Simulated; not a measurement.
# Sb_O in MgO: formation energy and charge states

Sb on an O site (Sb_O) in MgO (Fm3̄m), in a supercell of 54 atoms. The energies are r²SCAN results of an electronic-structure code. Formation energies are given with chemical potentials of the pure elements. For O that is the O-rich limit. Other conditions shift all charge states alike, by an amount that depends on the compounds of Sb too. Each straight piece belongs to one charge state, whose charge is the slope; dots mark the transition levels.

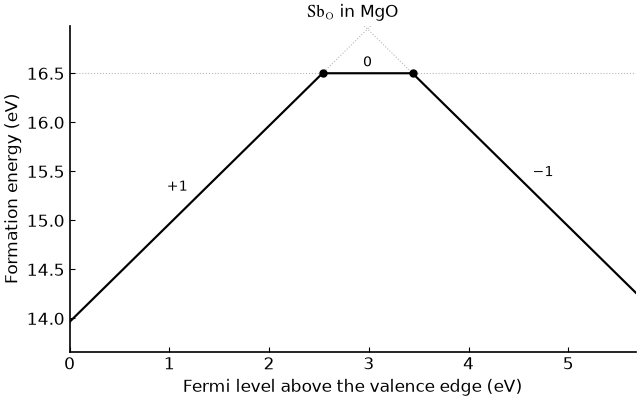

## Read from the plot

1. Which charge state is the lowest with the Fermi level 1.1 eV above the valence edge, and what does the defect cost there?
2. Where is the level ε(+1/0)?
3. Does it act as a donor or an acceptor when the Fermi level is in the middle of the gap?

## Answers

1. +1, at 15.06 eV.
2. 2.54 eV above the valence edge, which is 3.14 eV below the conduction edge.
3. Neither: it is neutral there.

Charge states from +1 to −1 were run. The corrections for finite cell size reach 0.88 eV. The gap is 5.68 eV in r²SCAN, as a rule still less than the measured one. The chemical potential of Sb is that of the pure element; where a compound with the host's elements holds it more firmly, the true limit is lower, which raises all these energies alike and leaves the levels alone.

Unless a measurement is named, the values are calculated.

Measured cost of this study's runs, whether or not they are used above, all on 4 threads of Arm Neoverse V1, shared host:

| run | level | formula | atoms | charge | k-mesh | cutoff | runs | wall time |
| --- | --- | --- | --- | --- | --- | --- | --- | --- |
| relaxation of atoms | r2SCAN | Mg27SbO26 | 54 | -1 | 1×1×1 | 500 eV | 1 | 67 s |
| relaxation of atoms | r2SCAN, spin-polarised | Mg27SbO26 | 54 | 0 | 1×1×1 | 500 eV | 1 | 7.2 min |
| relaxation of atoms | r2SCAN | Mg27SbO26 | 54 | +1 | 1×1×1 | 500 eV | 1 | 4.9 min |
| relaxation of atoms | r2SCAN, spin-polarised | Mg27SbO26 | 54 | +1 | 1×1×1 | 500 eV | 1 | 5.1 min |
| SCF and bands | r2SCAN | MgO | 2 | 0 | 3×3×3 | 500 eV | 1 | 0.86 s |
| SCF, from a saved state | r2SCAN | Mg27SbO26 | 54 | -1 | 2×2×2 | 500 eV | 1 | 64 s |
| SCF, from a saved state | r2SCAN, spin-polarised | Mg27SbO26 | 54 | 0 | 2×2×2 | 500 eV | 3 | 2.9 to 25 min each |
| SCF and fields at the nuclei, from a saved state | r2SCAN, spin-polarised | Mg27SbO26 | 54 | 0 | 2×2×2 | 500 eV | 1 | 3.3 min |
| SCF, from a saved state | r2SCAN | Mg27SbO26 | 54 | +1 | 2×2×2 | 500 eV | 1 | 80 s |
| SCF and fields at the nuclei, from a saved state | r2SCAN, spin-polarised | Mg27SbO26 | 54 | +1 | 2×2×2 | 500 eV | 1 | 2.5 min |
| SCF and bands | r2SCAN | MgO | 2 | 0 | 6×6×6 | 500 eV | 1 | 1.1 s |
| place-levels (post-processing) | r2SCAN | Mg27SbO26 | 54 | 0 | – | – | 1 | 0.47 s |

Each time is that of one step. Some steps read the files of earlier runs, which need not all be listed here.
